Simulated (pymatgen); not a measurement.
# X-ray and neutron powder patterns of Sr₂FeCoO₆

Sr₂FeCoO₆ (space group R3̄m, No. 166), a = 5.490 Å and c = 13.391 Å (computed by DFT). Both patterns were computed from this one structure by kinematic theory, for Cu Kα radiation (1.5418 Å) and neutrons of 1.909 Å (nuclear scattering alone). The axis Q = 4π sin θ/λ doesn’t depend on the wavelength, so lines of the same planes stand at the same place.

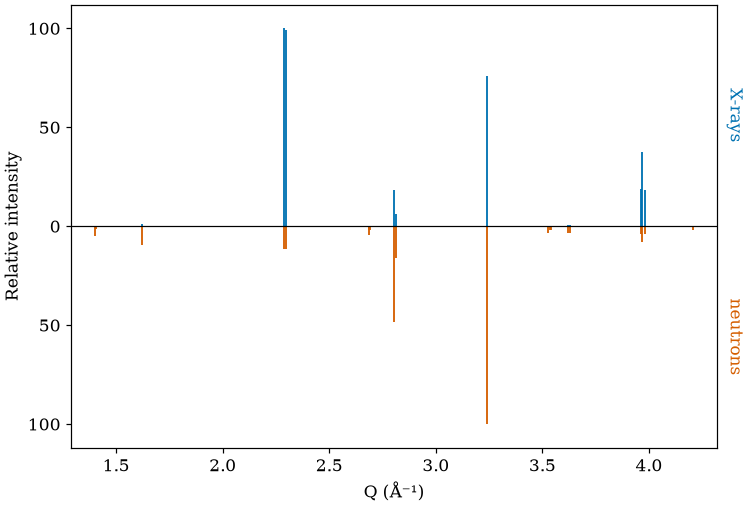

In the range that both cover, (110) (d = 2.745 Å) is the strongest line with X-rays and (024) (d = 1.938 Å) with neutrons. (202) goes from 18 % with X-rays to 49 % with neutrons. (110) goes from 100 % with X-rays to 12 % with neutrons. X-rays scatter from electrons, so Sr with 38 of them outweighs O with 8, and the atoms' scattering falls off towards high Q. Neutrons scatter from nuclei, without such a fall-off, and with scattering lengths that have nothing to do with the number of electrons: 7.0 fm for Sr, 2.5 fm for Co, 9.4 fm for Fe and 5.8 fm for O. The X-ray pattern was computed with the atoms at rest, the neutron pattern with B factors of 0.8 to 1.2 Å². Both patterns are scaled to their strongest line in the range shown; lines under about 1 % are missing. The run says nothing on whether this crystal structure is the stable one.

What the underlying runs cost (pymatgen, Sr2FeCoO6), all on 1 thread of Arm Neoverse V1, shared host:

| run | wall time |
| --- | --- |
| X-ray powder pattern | 1.5 s |
| neutron powder pattern | 1.5 s |
